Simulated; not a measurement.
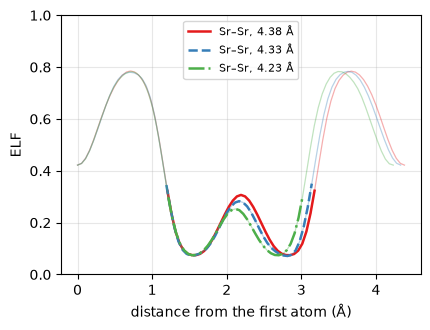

Figure. Sr. ELF along straight lines between neighbouring atoms. Thin, pale parts lie inside the atomic spheres.

Space group P-1; changed on purpose from its base cell (cell strained at random at fixed volume); the program warned that a starting moment wasn't kept; spin-polarised, but the moments vanished.

Computed with an electronic-structure code Kohn-Sham DFT of a periodic cell, BLYP with D3(BJ)+ATM, all-electron PAW datasets made for the crystal.

Core electrons are frozen (PAW), and the valence fields are smoothed inside the atomic spheres.

Q: Compare the contacts.

A: Sr–Sr (4.38 Å): the ELF is about 0.30 at the midpoint (no shared electron pair shows on this line).
Sr–Sr (4.33 Å): the ELF is about 0.30 at the midpoint; no shared electron pair shows on this line.
Sr–Sr (4.23 Å): the ELF is about 0.25 at the midpoint (no shared electron pair shows on this line).

A run of the calculation behind this took 43 s of wall time on one thread of Intel Xeon 6975P-C (Granite Rapids), with a peak memory of 0.67 GiB. The host was shared, so the time is rough. The program was a development build.
